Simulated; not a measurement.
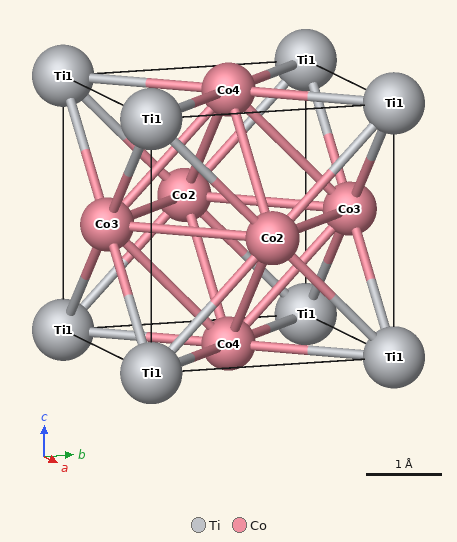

Fig. 1: The input geometry (ball-and-stick view of the cell of the calculation, seen slightly off an axis; atoms are numbered from 1 in the order of the input).

## Single-point calculation of TiCo₃ (part 1 of 2)

TiCo₃ (4 atoms in the cell), computed with DFT, PBE, plane waves, PAW, spin-polarised.

The structure derives from an entry of the Crystallography Open Database. Figures and captions count atoms from 1; the log counts them from 0 in places.

Input file
```yaml
crystal:
  lattice:
    - [3.4543236868, 0.0, 0.0]
    - [0.0, 3.4543236868, 0.0]
    - [0.0, 0.0, 3.4543236868]
  atoms:
    - { symbol: Ti, position: [0.0, 0.0, 0.0], spin: -0.43 }
    - { symbol: Co, position: [0.0, 0.5, 0.5], spin: 1.22 }
    - { symbol: Co, position: [0.5, 0.0, 0.5], spin: 1.22 }
    - { symbol: Co, position: [0.5, 0.5, 0.0], spin: 1.22 }
basis:
  ecutwfc: 420
kpoints:
  mp_grid: { grid: [10, 10, 10] }
hamiltonian:
  xc: pbe
scf:
  occupations: { method: gaussian, width: 0.1 }
output:
  forces: true
  eigenvalues: true
  stress: true
magnetization:
  spin_polarized: true
```

Machine: 1 thread of Intel Xeon (Granite Rapids), 192 GiB of memory available, shared host.

Launched with:
```bash
dft run input.yaml --threads 1 --pin off --max-ram 2560MiB --backend cpu --events-out ev --progress --plain --runs-dir out
```

Log
```
Engine: dft, x86_64-unknown-linux-gnu
Pseudopotentials: kind: paw
Pseudopotential: Ti, paw, valence charge 12, recommended cutoff 420 eV (normal), Ti.paw
Pseudopotential: Co, paw, valence charge 17, recommended cutoff 420 eV (normal), Co.paw
Functional definition: PBE
  parameter kappa = 0.804
  parameter beta = 0.06672455060314922
  exchange = pbe_x(kappa = kappa, mu = beta*pi^2/3)
  correlation = pbe_c(beta = beta)
Crystal: 4 atoms, lattice volume = 41.218 Å³
Basis set: ecut = 420 eV, 799 PW (Γ), exchange–correlation on 48×48×48 points (8 copies of the dense FFT grid, shifted against one another)
Bands: 41, of which v1, the nominal top of the filled ones, is band 32 counted from 1 (31 counted from 0)
Symmetry: 48 space group operations
Space group: Pm-3m (ITA 221), of the structure as read, at distance tolerance 3.5e-5 Å
Magnetic group: BNS 221.92 (UNI 1594), of the structure as read, at distance tolerance 3.5e-5 Å
k-points: 56 of 1000
Non-local potential: Ti, projectors of the file, l = 0: 3, l = 1: 2, l = 2: 3, l = 3: 1
Non-local potential: Co, projectors of the file, l = 0: 3, l = 1: 2, l = 2: 3, l = 3: 1
PAW form: soft (Blöchl's): semilocal exchange-correlation on the pseudo side does not see the compensation charge
PAW one-centre angular grid: Ti, 590 points (default); XC on 64 Gauss nodes
PAW one-centre angular grid: Co, 590 points (default); XC on 64 Gauss nodes
Initial density: superposition of atomic densities (chi_scale 0.1, normalization cell)
Starting moments: Σ|m| = 4.09 μB on 4 of 4 sites
Initial wavefunctions: pseudopotential atomic-orbital guess
Functional: x = pbe(κ = 0.804, μ = 0.2195149727645171), c = pbe(β = 0.06672455060314922)
SCF iter   1: F=—  HF=-17877.722811 eV  |F-HF|=—  |Δ(HF+E_count)|=         —  Δρ=1.63e-1 (↑1.63e-1 ↓5.08e-2)  dr2=5.67e0  dr2_m=3.16e0  M=1.082 μB ∫|m|=1.462 μB  β_m=0.30  ethr=3.10e-3  ⟨swp⟩=5.0  Hψ=14052  notcnv=0
Mixer restart at iter 1: flushing history
preconditioner: auto → Kerker (q_TF=auto, 2.928 Å⁻¹)  [metal: Δε(μ)=0.011 eV  Ē_g=11.407 eV  σ=0.100 eV  W_gap=0.06  n_scr=18 (ndim 8)  ℏωp=35.2 eV  f_vac=0.000  D(μ)=4.47/eV (n_scr^D=56)]
spin=Collinear: Kerker preconditioning applied to the charge; magnetization (m = ρ↑ − ρ↓) channel mixes plain (no charge-response kernel on spin).
SCF iter   2: F=—  HF=-17875.616701 eV  |F-HF|=—  |Δ(HF+E_count)|=    2.11e0  Δρ=7.20e-2 (↑7.20e-2 ↓6.03e-2)  dr2=7.57e-1  dr2_m=1.43e0  M=1.110 μB ∫|m|=1.523 μB  β_m=0.43  ethr=3.10e-3  ⟨swp⟩=2.1  Hψ=7856  notcnv=0  defer=178
SCF iter   3: F=—  HF=-17877.560363 eV  |F-HF|=—  |Δ(HF+E_count)|=    1.94e0  Δρ=4.21e-2 (↑3.07e-2 ↓4.21e-2)  dr2=2.27e-1  dr2_m=4.60e-1  M=0.964 μB ∫|m|=1.329 μB  β_m=0.65  ethr=1.20e-3  ⟨swp⟩=2.7  Hψ=7823  notcnv=0  defer=178
SCF iter   4: F=—  HF=-17878.811868 eV  |F-HF|=—  |Δ(HF+E_count)|=    1.25e0  Δρ=3.08e-2 (↑5.30e-3 ↓3.08e-2)  dr2=3.31e-1  dr2_m=9.25e-2  M=0.570 μB ∫|m|=0.826 μB  β_m=0.83  ethr=3.60e-4  ⟨swp⟩=2.6  Hψ=7757  notcnv=0  defer=178
SCF iter   5: F=—  HF=-17878.533762 eV  |F-HF|=—  |Δ(HF+E_count)|=   2.78e-1  Δρ=3.20e-2 (↑2.70e-2 ↓3.20e-2)  dr2=8.79e-1  dr2_m=3.85e-3  M=0.067 μB ∫|m|=0.103 μB  β_m=0.91  ethr=3.60e-4  ⟨swp⟩=2.8  Hψ=9769  notcnv=0  defer=183
SCF iter   6: F=—  HF=-17878.752815 eV  |F-HF|=—  |Δ(HF+E_count)|=   2.19e-1  Δρ=1.63e-2 (↑1.63e-2 ↓1.05e-2)  dr2=1.77e-1  dr2_m=3.51e-3  M=0.218 μB ∫|m|=0.316 μB  β_m=0.95  ethr=3.60e-4  ⟨swp⟩=2.2  Hψ=7723  notcnv=0  defer=186
SCF iter   7: F=—  HF=-17878.770492 eV  |F-HF|=—  |Δ(HF+E_count)|=   1.77e-2  Δρ=6.02e-3 (↑6.02e-3 ↓2.64e-3)  dr2=3.79e-3  dr2_m=6.76e-3  M=0.256 μB ∫|m|=0.368 μB  β_m=0.98  ethr=2.81e-4  ⟨swp⟩=2.1  Hψ=6995  notcnv=0  defer=186
SCF iter   8: F=—  HF=-17878.770464 eV  |F-HF|=—  |Δ(HF+E_count)|=   2.82e-5  Δρ=1.59e-3 (↑1.59e-3 ↓1.49e-3)  dr2=2.42e-3  dr2_m=2.66e-5  M=0.093 μB ∫|m|=0.129 μB  β_m=0.91  ethr=6.01e-6  ⟨swp⟩=2.0  Hψ=8740  notcnv=0  defer=186
SCF iter   9: F=—  HF=-17878.770668 eV  |F-HF|=—  |Δ(HF+E_count)|=   2.04e-4  Δρ=1.26e-3 (↑1.26e-3 ↓7.35e-4)  dr2=1.39e-4  dr2_m=3.59e-4  M=0.125 μB ∫|m|=0.175 μB  β_m=0.95  ethr=3.84e-6  ⟨swp⟩=2.0  Hψ=6775  notcnv=0  defer=186
SCF iter  10: F=—  HF=-17878.770729 eV  |F-HF|=—  |Δ(HF+E_count)|=   6.08e-5  Δρ=7.59e-4 (↑7.59e-4 ↓3.28e-4)  dr2=5.93e-5  dr2_m=1.09e-4  M=0.083 μB ∫|m|=0.116 μB  β_m=0.98  ethr=2.21e-7  ⟨swp⟩=2.0  Hψ=6620  notcnv=0  defer=186
SCF iter  11: F=—  HF=-17878.770755 eV  |F-HF|=—  |Δ(HF+E_count)|=   2.68e-5  Δρ=3.38e-4 (↑2.18e-4 ↓3.38e-4)  dr2=4.60e-6  dr2_m=2.82e-5  M=0.048 μB ∫|m|=0.067 μB  β_m=0.99  ethr=9.41e-8  ⟨swp⟩=2.1  Hψ=7278  notcnv=0  defer=186
SCF iter  12: F=—  HF=-17878.770766 eV  |F-HF|=—  |Δ(HF+E_count)|=   1.03e-5  Δρ=2.18e-4 (↑2.18e-4 ↓3.88e-5)  dr2=1.10e-5  dr2_m=5.56e-6  M=0.024 μB ∫|m|=0.033 μB  β_m=0.88  ethr=7.31e-9  ⟨swp⟩=2.6  Hψ=8595  notcnv=0  defer=186
SCF iter  13: F=—  HF=-17878.770766 eV  |F-HF|=—  |Δ(HF+E_count)|=   6.90e-7  Δρ=4.15e-5 (↑2.75e-5 ↓4.15e-5)  dr2=3.67e-7  dr2_m=3.73e-7  M=0.008 μB ∫|m|=0.011 μB  β_m=0.94  ethr=7.31e-9  ⟨swp⟩=2.7  Hψ=8339  notcnv=0  defer=186
SCF iter  14: F=—  HF=-17878.770767 eV  |F-HF|=—  |Δ(HF+E_count)|=   2.65e-7  Δρ=1.96e-5 (↑1.96e-5 ↓1.25e-5)  dr2=3.30e-8  dr2_m=8.93e-8  M=0.002 μB ∫|m|=0.003 μB  β_m=0.97  ethr=5.83e-10  ⟨swp⟩=2.3  Hψ=8059  notcnv=0  defer=186
SCF iter  15: F=—  HF=-17878.770767 eV  |F-HF|=—  |Δ(HF+E_count)|=   1.55e-8  Δρ=5.40e-6 (↑2.08e-6 ↓5.40e-6)  dr2=6.45e-9  dr2_m=4.38e-9  M=-0.001 μB ∫|m|=0.001 μB  β_m=0.99  ethr=5.24e-11  ⟨swp⟩=3.0  Hψ=9276  notcnv=0  defer=186
SCF iter  16: F=—  HF=-17878.770767 eV  |F-HF|=—  |Δ(HF+E_count)|=   2.06e-9  Δρ=2.65e-6 (↑1.39e-6 ↓2.65e-6)  dr2=6.53e-10  dr2_m=1.43e-9  M=-0.000 μB ∫|m|=0.000 μB  β_m=0.89  ethr=1.02e-11  ⟨swp⟩=2.3  Hψ=7572  notcnv=0  defer=186
SCF iter  17: F=—  HF=-17878.770767 eV  |F-HF|=—  |Δ(HF+E_count)|=  2.69e-10  Δρ=5.10e-7 (↑5.10e-7 ↓2.59e-7)  dr2=1.05e-10  dr2_m=8.28e-12  M=-0.000 μB ∫|m|=0.000 μB  β_m=0.95  ethr=1.04e-12  ⟨swp⟩=2.7  Hψ=8425  notcnv=0  defer=186
SCF iter  18: F=-17878.770767 eV  HF=-17878.770767 eV  |F-HF|=1.46e-11  |Δ(HF+E_count)|=  3.64e-12  Δρ=1.46e-7 (↑1.05e-7 ↓1.46e-7)  dr2=1.96e-11  dr2_m=3.18e-13  M=-0.000 μB ∫|m|=0.000 μB  ethr=1.00e-12  ⟨swp⟩=6.3  Hψ=12677  notcnv=0
SCF 1 converged in 18 iterations: F = -17878.770767 eV  dr2 = 1.96e-11
  greatest PAW one-centre occupation: 1.000 electrons in one spin orbital (limit 2), on the Co atom at site 3 (counted from 0), in its partial waves of l = 0
Starting moments: Σ|m| = 11 μB on 4 of 4 sites
iter 1 solved again at ethr=2.63e-3 eV; its pass at ethr=3.10e-3 eV (dr2=1.65e0 eV) is discarded
```

The run behind this (4 atoms in its input) took 42 s (wall time) on one thread of Intel Xeon 6975P-C (Granite Rapids). The machine was shared with other jobs. The program was a development build.
